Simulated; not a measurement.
# TbBr3: from a guess to a relaxed structure, part 2 of 3

The task: take a trial cell of TbBr3 to zero force and stress.

DFT PBE, scalar-relativistic, plane waves, PAW; 4f electrons in the core of a trivalent norm-conserving potential. Earlier steps stand in the parts before.

### 3 A loose first relaxation

input.yaml

```yaml
crystal:
  lattice:
    - [-2.70912712, 2.70912712, 5.38663933]
    - [2.70912712, -2.70912712, 5.38663933]
    - [2.70912712, 2.70912712, -5.38663933]
  atoms:
    - { symbol: Tb, position: [0.0, 0.0, 0.0] }
    - { symbol: Br, position: [0.75, 0.25, 0.5] }
    - { symbol: Br, position: [0.25, 0.75, 0.5] }
    - { symbol: Br, position: [0.5, 0.5, 0.0] }
basis:
  ecutwfc: 690
kpoints:
  mp_grid: { grid: [4, 4, 4] }
hamiltonian:
  xc: pbe
  pseudopotentials:
    kind: paw
    paw: { Tb: "pseudopotentials/pbe/nc/lanthanide_3plus/Tb.nc.paw" }
scf:
  occupations: { method: gaussian, width: 0.1 }
  lower_state_search: "off"
output:
  forces: true
  stress: true
  eigenvalues: true
relax:
  adjacent_minimum: "off"
  f_tol: 0.04
  max_steps: 70
  cell: { stress_tol: 0.4 }
```

On the command line:

```sh
> dft run input.yaml --threads 1 --pin off --max-ram 2560MiB --backend cpu --events-out ev --progress --plain --runs-dir out
```

Output:

```text
Warning: RAYON_NUM_THREADS=1 ignored (pool sized by the plan → 1); use --threads N
Tb: read from a norm-conserving record beside PAW files; such a site has no one-centre terms, and under a hybrid no exact exchange with its core (scaled_semilocal), whatever hamiltonian.pseudopotentials.frozen_core_exchange says
Engine: dft, aarch64-unknown-linux-gnu
Pseudopotentials: kind: paw
Pseudopotential: Tb, nc, valence charge 11, recommended cutoff 680.284656 eV (normal), <dir>
Pseudopotential: Br, paw, valence charge 7, recommended cutoff 420 eV (normal), Br.paw
Functional definition: PBE
  parameter kappa = 0.804
  parameter beta = 0.06672455060314922
  exchange = pbe_x(kappa = kappa, mu = beta*pi^2/3)
  correlation = pbe_c(beta = beta)
Crystal: 4 atoms, lattice volume = 158.138 Å³
Basis set: ecut = 690 eV, 6531 PW (Γ), exchange–correlation on 120×120×120 points (8 copies of the dense FFT grid, shifted against one another)
Bands: 20, of which v1, the nominal top of the filled ones, is band 16 counted from 1 (15 counted from 0)
Symmetry: 16 space group operations
Space group: I4/mmm (ITA 139), of the structure as read, at distance tolerance 5.4e-5 Å
k-points: 13 of 64
Non-local potential: Tb, projectors of the file, l = 0: 2, l = 1: 2, l = 2: 2, l = 3: 1
Non-local potential: Br, projectors of the file, l = 0: 2, l = 1: 2, l = 2: 2
PAW form: soft (Blöchl's): semilocal exchange-correlation on the pseudo side does not see the compensation charge
PAW one-centre angular grid: Br, 110 points (default); XC on 64 Gauss nodes
Initial density: superposition of atomic densities (chi_scale 0.1, normalization cell)
Initial wavefunctions: pseudopotential atomic-orbital guess
Functional: x = pbe(κ = 0.804, μ = 0.2195149727645171), c = pbe(β = 0.06672455060314922)
SCF iter   1: F=—  HF=-9515.496120 eV  |F-HF|=—  |Δ(HF+E_count)|=         —  Δρ=3.35e-2  dr2=7.74e0  ethr=3.10e-3  ⟨swp⟩=6.9  Hψ=1216  notcnv=0
preconditioner: auto → Resta (q_TF=auto, 2.090 Å⁻¹)  ε∞=3.8  [insulator: Δε(μ)=2.690 eV  Ē_g=8.703 eV  σ=0.100 eV  W_gap=1.00  n_scr=22 (ndim 8)  ℏωp=14.5 eV  f_vac=0.000  D(μ)=0.00/eV (n_scr^D=0)  ε∞_Penn≈3.8]
SCF iter   2: F=—  HF=-9513.196139 eV  |F-HF|=—  |Δ(HF+E_count)|=    2.30e0  Δρ=1.58e-2  dr2=1.77e0  ethr=3.10e-3  ⟨swp⟩=4.0  Hψ=747  notcnv=0
SCF iter   3: F=—  HF=-9512.713713 eV  |F-HF|=—  |Δ(HF+E_count)|=   4.82e-1  Δρ=7.63e-3  dr2=1.62e-1  ethr=3.10e-3  ⟨swp⟩=4.5  Hψ=685  notcnv=0
SCF iter   4: F=—  HF=-9512.715943 eV  |F-HF|=—  |Δ(HF+E_count)|=   2.23e-3  Δρ=3.93e-3  dr2=1.20e-1  ethr=5.07e-4  ⟨swp⟩=3.8  Hψ=596  notcnv=0
SCF iter   5: F=—  HF=-9512.694348 eV  |F-HF|=—  |Δ(HF+E_count)|=   2.16e-2  Δρ=1.67e-3  dr2=2.22e-2  ethr=3.74e-4  ⟨swp⟩=1.8  Hψ=311  notcnv=0
SCF iter   6: F=—  HF=-9512.689745 eV  |F-HF|=—  |Δ(HF+E_count)|=   4.60e-3  Δρ=2.15e-4  dr2=2.25e-4  ethr=6.93e-5  ⟨swp⟩=2.4  Hψ=427  notcnv=0
SCF iter   7: F=—  HF=-9512.689730 eV  |F-HF|=—  |Δ(HF+E_count)|=   1.47e-5  Δρ=7.51e-5  dr2=2.07e-5  ethr=7.02e-7  ⟨swp⟩=2.5  Hψ=483  notcnv=0
SCF iter   8: F=—  HF=-9512.689798 eV  |F-HF|=—  |Δ(HF+E_count)|=   6.86e-5  Δρ=8.86e-5  dr2=4.96e-5  ethr=6.48e-8  ⟨swp⟩=3.2  Hψ=530  notcnv=0
SCF iter   9: F=—  HF=-9512.689789 eV  |F-HF|=—  |Δ(HF+E_count)|=   9.76e-6  Δρ=1.35e-5  dr2=3.52e-7  ethr=6.48e-8  ⟨swp⟩=2.5  Hψ=432  notcnv=0
SCF iter  10: F=-9512.689789 eV  HF=-9512.689789 eV  |F-HF|=2.11e-8  |Δ(HF+E_count)|=   1.52e-8  Δρ=5.13e-6  dr2=4.46e-8  ethr=3.13e-10  ⟨swp⟩=9.4  Hψ=1567  notcnv=0
SCF 1 converged in 10 iterations: F = -9512.689789 eV  dr2 = 4.46e-8
relax step   1: F+E_penalty+E_count = -9512.68978862 eV  Δ(F+E_penalty+E_count) = +0.000e0 eV  max|allowed force component| = 8.674e-19 eV/Å  Δτ_max = 0.0000 Å  P = -8.358 GPa  Ω = 158.138 Å³  (10 SCF iters, dr2 threshold 1.00e-7 eV, accepted)
Crystal: 4 atoms, lattice volume = 139.869 Å³
Basis set: ecut = 690 eV, 5789 PW (Γ), exchange–correlation on 120×120×120 points (8 copies of the dense FFT grid, shifted against one another)
Initial density: handed on by an earlier stage of this run
Initial wavefunctions: those handed on with the density
iter 1 solved again at ethr=2.50e-5 eV; its pass at ethr=3.10e-3 eV (dr2=8.00e-3 eV) is discarded
SCF iter   1: F=—  HF=-9513.657016 eV  |F-HF|=—  |Δ(HF+E_count)|=         —  Δρ=1.79e-3  dr2=8.02e-3  ethr=2.50e-5  ⟨swp⟩=2.6  Hψ=2070  notcnv=0
preconditioner: auto → Resta (q_TF=auto, 2.134 Å⁻¹)  ε∞=6.6  [insulator: Δε(μ)=0.968 eV  Ē_g=6.514 eV  σ=0.100 eV  W_gap=1.00  n_scr=22 (ndim 8)  ℏωp=15.4 eV  f_vac=0.000  D(μ)=0.00/eV (n_scr^D=0)  ε∞_Penn≈6.6]
SCF iter   2: F=—  HF=-9513.656479 eV  |F-HF|=—  |Δ(HF+E_count)|=   5.37e-4  Δρ=9.10e-4  dr2=1.34e-3  ethr=2.50e-5  ⟨swp⟩=2.0  Hψ=339  notcnv=0
SCF iter   3: F=—  HF=-9513.656907 eV  |F-HF|=—  |Δ(HF+E_count)|=   4.28e-4  Δρ=3.59e-4  dr2=2.10e-4  ethr=4.18e-6  ⟨swp⟩=2.5  Hψ=435  notcnv=0
SCF iter   4: F=—  HF=-9513.657158 eV  |F-HF|=—  |Δ(HF+E_count)|=   2.52e-4  Δρ=6.01e-5  dr2=7.22e-6  ethr=6.56e-7  ⟨swp⟩=2.2  Hψ=419  notcnv=0
SCF iter   5: F=—  HF=-9513.657171 eV  |F-HF|=—  |Δ(HF+E_count)|=   1.26e-5  Δρ=1.55e-5  dr2=4.99e-7  ethr=2.26e-8  ⟨swp⟩=2.5  Hψ=460  notcnv=0
SCF iter   6: F=-9513.657172 eV  HF=-9513.657172 eV  |F-HF|=2.64e-8  |Δ(HF+E_count)|=   8.06e-7  Δρ=3.72e-6  dr2=3.81e-8  ethr=1.25e-9  ⟨swp⟩=7.2  Hψ=1290  notcnv=0
SCF 2 converged in 6 iterations: F = -9513.657172 eV  dr2 = 3.81e-8
relax step   2: F+E_penalty+E_count = -9513.65717165 eV  Δ(F+E_penalty+E_count) = -9.674e-1 eV  max|allowed force component| = 1.214e-17 eV/Å  Δτ_max = 0.0000 Å  P = -8.059 GPa  Ω = 139.869 Å³  energy of the carried Pulay correction = +2.239e-4 eV  (6 SCF iters, dr2 threshold 4.00e-7 eV, accepted)
Crystal: 4 atoms, lattice volume = 123.517 Å³
Basis set: ecut = 690 eV, 5029 PW (Γ), exchange–correlation on 120×120×120 points (8 copies of the dense FFT grid, shifted against one another)
iter 1 solved again at ethr=6.98e-5 eV; its pass at ethr=3.10e-3 eV (dr2=2.23e-2 eV) is discarded
SCF iter   1: F=—  HF=-9514.445785 eV  |F-HF|=—  |Δ(HF+E_count)|=         —  Δρ=2.66e-3  dr2=2.23e-2  ethr=6.98e-5  ⟨swp⟩=2.0  Hψ=1900  notcnv=0
preconditioner: auto → none  [insulator: Δε(μ)=1.172 eV  Ē_g=7.118 eV  σ=0.100 eV  W_gap=1.00  n_scr=14 (ndim 8)  ℏωp=16.4 eV  f_vac=0.000  D(μ)=0.00/eV (n_scr^D=0)  ε∞_Penn≈6.3]
SCF iter   2: F=—  HF=-9514.443499 eV  |F-HF|=—  |Δ(HF+E_count)|=   2.29e-3  Δρ=1.82e-3  dr2=9.90e-3  ethr=6.98e-5  ⟨swp⟩=2.5  Hψ=422  notcnv=0
SCF iter   3: F=—  HF=-9514.441422 eV  |F-HF|=—  |Δ(HF+E_count)|=   2.08e-3  Δρ=6.93e-4  dr2=5.29e-4  ethr=3.09e-5  ⟨swp⟩=2.4  Hψ=383  notcnv=0
SCF iter   4: F=—  HF=-9514.441671 eV  |F-HF|=—  |Δ(HF+E_count)|=   2.50e-4  Δρ=1.33e-4  dr2=2.15e-5  ethr=1.65e-6  ⟨swp⟩=2.8  Hψ=452  notcnv=0
SCF iter   5: F=—  HF=-9514.441750 eV  |F-HF|=—  |Δ(HF+E_count)|=   7.86e-5  Δρ=2.87e-5  dr2=9.79e-7  ethr=6.73e-8  ⟨swp⟩=2.1  Hψ=402  notcnv=0
SCF iter   6: F=—  HF=-9514.441751 eV  |F-HF|=—  |Δ(HF+E_count)|=   1.14e-6  Δρ=1.44e-5  dr2=5.70e-7  ethr=1.25e-9  ⟨swp⟩=8.1  Hψ=1438  notcnv=0
SCF iter   7: F=-9514.441751 eV  HF=-9514.441751 eV  |F-HF|=1.42e-9  |Δ(HF+E_count)|=   1.55e-7  Δρ=2.77e-6  dr2=8.60e-9  ethr=1.25e-9  ⟨swp⟩=5.0  Hψ=961  notcnv=0
SCF 3 converged in 7 iterations: F = -9514.441751 eV  dr2 = 8.60e-9
relax step   3: F+E_penalty+E_count = -9514.44175097 eV  Δ(F+E_penalty+E_count) = -7.846e-1 eV  max|allowed force component| = 3.469e-18 eV/Å  Δτ_max = 0.0000 Å  P = -6.579 GPa  Ω = 123.517 Å³  energy of the carried Pulay correction = +4.491e-4 eV  (7 SCF iters, dr2 threshold 4.00e-7 eV, accepted)
Crystal: 4 atoms, lattice volume = 109.541 Å³
Basis set: ecut = 690 eV, 4555 PW (Γ), exchange–correlation on 120×120×120 points (8 copies of the dense FFT grid, shifted against one another)
iter 1 solved again at ethr=1.19e-4 eV; its pass at ethr=3.10e-3 eV (dr2=3.80e-2 eV) is discarded
SCF iter   1: F=—  HF=-9514.932682 eV  |F-HF|=—  |Δ(HF+E_count)|=         —  Δρ=3.55e-3  dr2=3.74e-2  ethr=1.19e-4  ⟨swp⟩=2.2  Hψ=1946  notcnv=0
preconditioner: auto → none  [insulator: Δε(μ)=1.301 eV  Ē_g=7.752 eV  σ=0.100 eV  W_gap=1.00  n_scr=14 (ndim 8)  ℏωp=17.4 eV  f_vac=0.000  D(μ)=0.00/eV (n_scr^D=0)  ε∞_Penn≈6.0]
SCF iter   2: F=—  HF=-9514.925969 eV  |F-HF|=—  |Δ(HF+E_count)|=   6.71e-3  Δρ=2.23e-3  dr2=1.15e-2  ethr=1.17e-4  ⟨swp⟩=3.3  Hψ=520  notcnv=0
SCF iter   3: F=—  HF=-9514.923331 eV  |F-HF|=—  |Δ(HF+E_count)|=   2.64e-3  Δρ=8.05e-4  dr2=6.44e-4  ethr=3.59e-5  ⟨swp⟩=2.6  Hψ=391  notcnv=0
SCF iter   4: F=—  HF=-9514.923502 eV  |F-HF|=—  |Δ(HF+E_count)|=   1.70e-4  Δρ=1.64e-4  dr2=2.79e-5  ethr=2.01e-6  ⟨swp⟩=2.7  Hψ=432  notcnv=0
SCF iter   5: F=—  HF=-9514.923578 eV  |F-HF|=—  |Δ(HF+E_count)|=   7.62e-5  Δρ=4.06e-5  dr2=2.02e-6  ethr=8.72e-8  ⟨swp⟩=2.3  Hψ=409  notcnv=0
SCF iter   6: F=—  HF=-9514.923579 eV  |F-HF|=—  |Δ(HF+E_count)|=   8.00e-7  Δρ=1.53e-5  dr2=4.57e-7  ethr=1.25e-9  ⟨swp⟩=8.4  Hψ=1524  notcnv=0
SCF iter   7: F=-9514.923579 eV  HF=-9514.923579 eV  |F-HF|=1.50e-9  |Δ(HF+E_count)|=   2.17e-9  Δρ=2.53e-6  dr2=7.10e-9  ethr=1.25e-9  ⟨swp⟩=5.2  Hψ=992  notcnv=0
SCF 4 converged in 7 iterations: F = -9514.923579 eV  dr2 = 7.10e-9
relax step   4: F+E_penalty+E_count = -9514.92357867 eV  Δ(F+E_penalty+E_count) = -4.818e-1 eV  max|allowed force component| = 2.949e-17 eV/Å  Δτ_max = 0.0000 Å  P = -3.402 GPa  Ω = 109.541 Å³  energy of the carried Pulay correction = +6.634e-4 eV  (7 SCF iters, dr2 threshold 4.00e-7 eV, accepted)
Crystal: 4 atoms, lattice volume = 100.016 Å³
Basis set: ecut = 690 eV, 4139 PW (Γ), exchange–correlation on 120×120×120 points (8 copies of the dense FFT grid, shifted against one another)
iter 1 solved again at ethr=1.08e-4 eV; its pass at ethr=3.10e-3 eV (dr2=3.44e-2 eV) is discarded
SCF iter   1: F=—  HF=-9515.055127 eV  |F-HF|=—  |Δ(HF+E_count)|=         —  Δρ=3.74e-3  dr2=3.41e-2  ethr=1.08e-4  ⟨swp⟩=2.2  Hψ=1988  notcnv=0
preconditioner: auto → none  [insulator: Δε(μ)=1.274 eV  Ē_g=8.300 eV  σ=0.100 eV  W_gap=1.00  n_scr=14 (ndim 8)  ℏωp=18.2 eV  f_vac=0.000  D(μ)=0.00/eV (n_scr^D=0)  ε∞_Penn≈5.8]
SCF iter   2: F=—  HF=-9515.048048 eV  |F-HF|=—  |Δ(HF+E_count)|=   7.08e-3  Δρ=2.07e-3  dr2=7.67e-3  ethr=1.07e-4  ⟨swp⟩=3.1  Hψ=538  notcnv=0
SCF iter   3: F=—  HF=-9515.046341 eV  |F-HF|=—  |Δ(HF+E_count)|=   1.71e-3  Δρ=8.10e-4  dr2=5.60e-4  ethr=2.40e-5  ⟨swp⟩=2.6  Hψ=404  notcnv=0
SCF iter   4: F=—  HF=-9515.046463 eV  |F-HF|=—  |Δ(HF+E_count)|=   1.22e-4  Δρ=2.06e-4  dr2=4.53e-5  ethr=1.75e-6  ⟨swp⟩=2.8  Hψ=426  notcnv=0
SCF iter   5: F=—  HF=-9515.046530 eV  |F-HF|=—  |Δ(HF+E_count)|=   6.68e-5  Δρ=5.54e-5  dr2=2.89e-6  ethr=1.42e-7  ⟨swp⟩=2.5  Hψ=416  notcnv=0
SCF iter   6: F=-9515.046532 eV  HF=-9515.046532 eV  |F-HF|=7.49e-8  |Δ(HF+E_count)|=   1.38e-6  Δρ=1.47e-5  dr2=1.75e-7  ethr=1.25e-9  ⟨swp⟩=8.5  Hψ=1492  notcnv=0
the search or the solves at the SCF's close seem to have found levels that the self-consistency loop had missed (the run counts 1). By its estimate they hold under 1e-12 electrons; where the run keeps them, the occupations were computed again with them
SCF 5 converged in 6 iterations: F = -9515.046532 eV  dr2 = 1.75e-7
relax step   5: F+E_penalty+E_count = -9515.04653173 eV  Δ(F+E_penalty+E_count) = -1.230e-1 eV  max|allowed force component| = 4.163e-17 eV/Å  Δτ_max = 0.0000 Å  P = +0.664 GPa  Ω = 100.016 Å³  energy of the carried Pulay correction = +8.227e-4 eV  (6 SCF iters, dr2 threshold 4.00e-7 eV, accepted)
Crystal: 4 atoms, lattice volume = 101.220 Å³
iter 1 solved again at ethr=6.46e-6 eV; its pass at ethr=3.10e-3 eV (dr2=2.07e-3 eV) is discarded
SCF iter   1: F=—  HF=-9515.055472 eV  |F-HF|=—  |Δ(HF+E_count)|=         —  Δρ=9.01e-4  dr2=1.92e-3  ethr=6.46e-6  ⟨swp⟩=3.7  Hψ=1997  notcnv=0
preconditioner: auto → none  [insulator: Δε(μ)=1.389 eV  Ē_g=8.387 eV  σ=0.100 eV  W_gap=1.00  n_scr=14 (ndim 8)  ℏωp=18.1 eV  f_vac=0.000  D(μ)=0.00/eV (n_scr^D=0)  ε∞_Penn≈5.6]
SCF iter   2: F=—  HF=-9515.055113 eV  |F-HF|=—  |Δ(HF+E_count)|=   3.58e-4  Δρ=5.12e-4  dr2=3.66e-4  ethr=6.01e-6  ⟨swp⟩=2.1  Hψ=394  notcnv=0
SCF iter   3: F=—  HF=-9515.055126 eV  |F-HF|=—  |Δ(HF+E_count)|=   1.28e-5  Δρ=2.17e-4  dr2=4.82e-5  ethr=1.14e-6  ⟨swp⟩=2.7  Hψ=399  notcnv=0
SCF iter   4: F=—  HF=-9515.055148 eV  |F-HF|=—  |Δ(HF+E_count)|=   2.20e-5  Δρ=8.09e-5  dr2=8.77e-6  ethr=1.51e-7  ⟨swp⟩=2.8  Hψ=402  notcnv=0
SCF iter   5: F=-9515.055150 eV  HF=-9515.055149 eV  |F-HF|=2.81e-7  |Δ(HF+E_count)|=   1.04e-6  Δρ=2.18e-5  dr2=3.03e-7  ethr=1.25e-9  ⟨swp⟩=6.1  Hψ=1595  notcnv=0
SCF 6 converged in 5 iterations: F = -9515.055150 eV  dr2 = 3.03e-7
relax step   6: F+E_penalty+E_count = -9515.05514960 eV  Δ(F+E_penalty+E_count) = -8.618e-3 eV  max|allowed force component| = 4.337e-18 eV/Å  Δτ_max = 0.0000 Å  P = +0.015 GPa  Ω = 101.220 Å³  energy of the carried Pulay correction = +8.018e-4 eV  (5 SCF iters, dr2 threshold 4.00e-7 eV, accepted)
Basis set: ecut = 690 eV, 4139 PW (Γ), exchange–correlation on 96×96×96 points (8 copies of the dense FFT grid, shifted against one another)
Initial wavefunctions: pseudopotential atomic-orbital guess (no wavefunctions were taken with the density)
iter 1 solved again at ethr=8.69e-7 eV; its pass at ethr=3.10e-3 eV (dr2=2.78e-4 eV) is discarded
SCF iter   1: F=—  HF=-9515.054676 eV  |F-HF|=—  |Δ(HF+E_count)|=         —  Δρ=7.75e-5  dr2=5.84e-7  ethr=8.69e-7  ⟨swp⟩=4.5  Hψ=2196  notcnv=0
eigensolver tolerance schedule: the retry pair's looser diagonalisation over-reported the residual by 475.79 of it (diagonalisation noise at 0.15 of the residual, at the tolerance the schedule requests for it); recorded, not acted on — ethr = c·dr2/N_el stays at c = 1.0e-1
preconditioner: auto → none  [insulator: Δε(μ)=1.363 eV  Ē_g=8.371 eV  σ=0.100 eV  W_gap=1.00  n_scr=14 (ndim 8)  ℏωp=18.1 eV  f_vac=0.000  D(μ)=0.00/eV (n_scr^D=0)  ε∞_Penn≈5.7]
SCF iter   2: F=—  HF=-9515.054657 eV  |F-HF|=—  |Δ(HF+E_count)|=   1.86e-5  Δρ=3.95e-5  dr2=1.56e-7  ethr=1.82e-9  ⟨swp⟩=4.0  Hψ=660  notcnv=0
SCF iter   3: F=—  HF=-9515.054659 eV  |F-HF|=—  |Δ(HF+E_count)|=   1.40e-6  Δρ=6.43e-6  dr2=6.21e-8  ethr=4.89e-10  ⟨swp⟩=2.2  Hψ=457  notcnv=0
SCF iter   4: F=-9515.054659 eV  HF=-9515.054659 eV  |F-HF|=9.82e-11  |Δ(HF+E_count)|=   5.43e-9  Δρ=9.22e-7  dr2=5.47e-10  ethr=8.00e-12  ⟨swp⟩=5.8  Hψ=1383  notcnv=0
SCF 7 converged in 4 iterations: F = -9515.054659 eV  dr2 = 5.47e-10
relax step   7: F+E_penalty+E_count = -9515.05465868 eV  Δ(F+E_penalty+E_count) = +4.909e-4 eV  max|allowed force component| = 1.388e-17 eV/Å  Δτ_max = 0.0000 Å  P = +0.015 GPa  Ω = 101.220 Å³  stress off target by 1.77e-1 GPa  SCF on the basis re-selected at this cell (its energy is not comparable with the rows above)  (4 SCF iters)
basis re-selected at this cell: Δ(F+E_penalty+E_count) = +4.909e-4 eV, ΔP = -0.000 GPa vs the last step (what re-selecting the basis moved, of the pressure what is left beyond the Pulay correction that the steps carried, after the strain that the cell walked since its last selection, with what the two solves' SCF thresholds leave and, on support functions, any second-order correction that the steps lacked; it is no measure of the basis error at this ecutwfc). The dense FFT grid was sized anew with the basis: this SCF ran on 48×48×48 points, the steps before it on 60×60×60, so part of this shift can come from that change (see relax.cell in the input reference). This SCF's stress stands 1.77e-1 GPa from its target on what of the cell is left free (relax.cell.stress_tol is 4.00e-1 GPa) and its largest allowed force component is 1.39e-17 eV/Å (relax.f_tol is 4.00e-2 eV/Å): within both
SCF converged after 4 iterations
Free energy (F): -9515.054659 eV
Harris-Foulkes:  -9515.054659 eV  (|F-HF|=9.82e-11)
Internal energy: -9515.054659 eV  (E = F + TS)
E sigma→0 (E₀):  -9515.054659 eV
Fermi energy:    8.142552 eV
--- Per-component energies (eV) ---
  E_band       = -127.610340
  E_kinetic    = 676.483944
  E_local      = -999.621160  (includes V_loc(G=0)·N_el)
  E_nonlocal   = 243.240403
  E_hartree    = 247.520407
  E_xc         = -1086.195363
  E_vxc        = -507.458786  (∫ρ·V_xc dr)
  E_paw        = -6740.443789  (= ΣΔE_a)
  E_vpaw       = -35.295523  (= ΣTr[D̂ρ^β])
  E_aug_tail   = -0.000000  (compensation charges beyond the density's cutoff)
  E_ewald      = -1856.039100
  E_smearing   = -0.000000  (= −TS)
  E_closure    = 0.000000  (closes the sum)
  Σ components = -9515.054659   (vs F -9515.054659, Δ=0.00e0)
--- Forces (eV/Å), atoms counted from 1 ---
  atom   1  Tb     0.00000000     0.00000000    -0.00000000
  atom   2  Br    -0.00000000     0.00000000     0.00000000
  atom   3  Br     0.00000000     0.00000000     0.00000000
  atom   4  Br     0.00000000     0.00000000    -0.00000000
  max |Σ_I F_I| component: 3.47e-18 eV/Å
--- Stress (GPa, compression-positive) ---
        0.110729       0.000000       0.000000
        0.000000       0.110729       0.000000
        0.000000       0.000000      -0.177077
  P = ⅓ Tr σ = 0.0148 GPa (0.148 kbar)
--- Band table (eV; the first three rows and the last of 13) ---
  k-point 0: bands = ["-39.6889", "-16.2122", "-16.2122", "-16.1894", "-7.9454", "-6.4519", "-5.7540", "3.4865", "3.4865", "3.6413", "3.9498", "4.7947", "4.7947", "6.7584", "6.7584", "6.9654", "8.8215", "9.2969", "10.2560", "11.4945"]
  k-point 1: bands = ["-39.6887", "-16.2242", "-16.2185", "-16.1899", "-7.5580", "-6.6990", "-5.9657", "2.8346", "3.1702", "4.0586", "4.3943", "4.8048", "5.0218", "6.0589", "6.8647", "6.9322", "9.4120", "10.9979", "11.1357", "11.1499"]
  k-point 2: bands = ["-39.6885", "-16.2343", "-16.2249", "-16.1905", "-6.9424", "-6.9211", "-6.4174", "2.6603", "2.8471", "3.0676", "4.5197", "5.1793", "6.4412", "6.7866", "7.0427", "7.4586", "9.5686", "9.9270", "10.1258", "10.7400"]
  k-point 12: bands = ["-39.6888", "-16.2146", "-16.2146", "-16.2083", "-7.3081", "-6.5520", "-6.4791", "3.0829", "3.0829", "3.5332", "5.5454", "5.9895", "6.0266", "6.0266", "6.6081", "6.6081", "9.0928", "9.3951", "9.6433", "10.1188"]
--- Relaxed structure (6 steps of the walk, 6 accepted, 1 SCFs on fresh bases) ---
  F+E_penalty+E_count = -9515.05465868 eV   max|allowed force component| = 1.388e-17 eV/Å   (the final SCF, on the basis selected at the relaxed cell)
  cell:  # Å, volume = 101.2204 Å³
    - [-2.432168926987805, 2.432168926987805, 4.277799078940958]
    - [2.432168926987805, -2.432168926987805, 4.277799078940958]
    - [2.432168926987805, 2.432168926987805, -4.277799078940958]
  atoms:
    - { symbol: Tb, position: [6.616006210732417e-35, -3.6829376801079484e-35, 6.145469134900618e-36] }
    - { symbol: Br, position: [0.7500000000000001, 0.24999999999999997, 0.5000000000000001] }
    - { symbol: Br, position: [0.24999999999999997, 0.7500000000000001, 0.5000000000000001] }
    - { symbol: Br, position: [0.5, 0.5, -1.1480474259184716e-34] }
```

It took 79 s on 1 thread of Arm Neoverse N1, shared host; peak memory 0.51 GiB.

Relaxation path:

```
step  E - E(step 1) (eV/cell)  largest force component (eV/Å)  pressure (GPa)  volume (Å³)
   1                   0.0000                          0.0000           -8.36       158.14
   2                  -0.9674                          0.0000           -8.06       139.87
   3                  -1.7520                          0.0000           -6.58       123.52
   4                  -2.2338                          0.0000           -3.40       109.54
   5                  -2.3567                          0.0000            0.66       100.02
   6                  -2.3654                          0.0000            0.02       101.22
   7                  -2.3649                          0.0000            0.01       101.22
```

Step 1 is the start. Step 7 repeats the geometry before it on a plane-wave basis chosen anew for that cell, so its energy need not be comparable with the rows above.

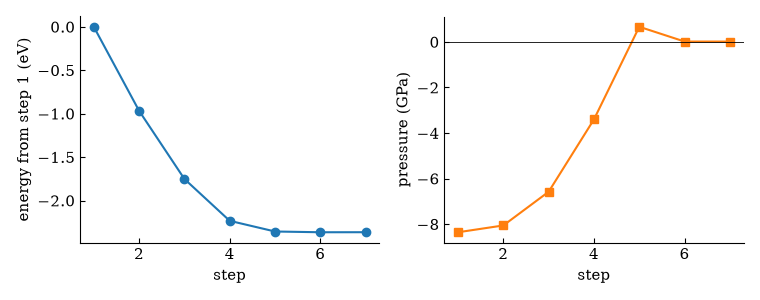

Energy and pressure along the relaxation.

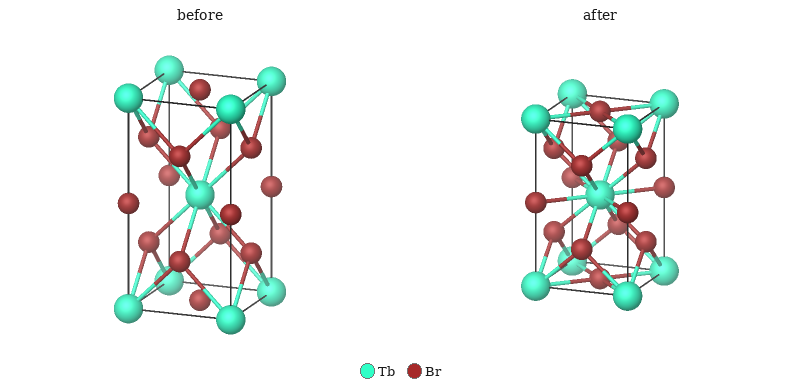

The structure before (left) and after (right) the relaxation, drawn at the same scale.

Lengths and angles in the start's conventional setting:

|  | before | after | change |
| --- | --- | --- | --- |
| a (Å) | 5.418 | 4.864 | -10.2 % |
| b (Å) | 5.418 | 4.864 | -10.2 % |
| c (Å) | 10.773 | 8.556 | -20.6 % |
| volume (Å³/atom) | 39.53 | 25.31 | -36.0 % |
| shortest distance (Å) | 3.820 | 3.239 | -15.2 % |
| space group (0.01 Å) | I4/mmm | I4/mmm | same |

The run keeps the 16 symmetry operations of the start, so it could not have lowered the symmetry.

[end of part 2 of 3]
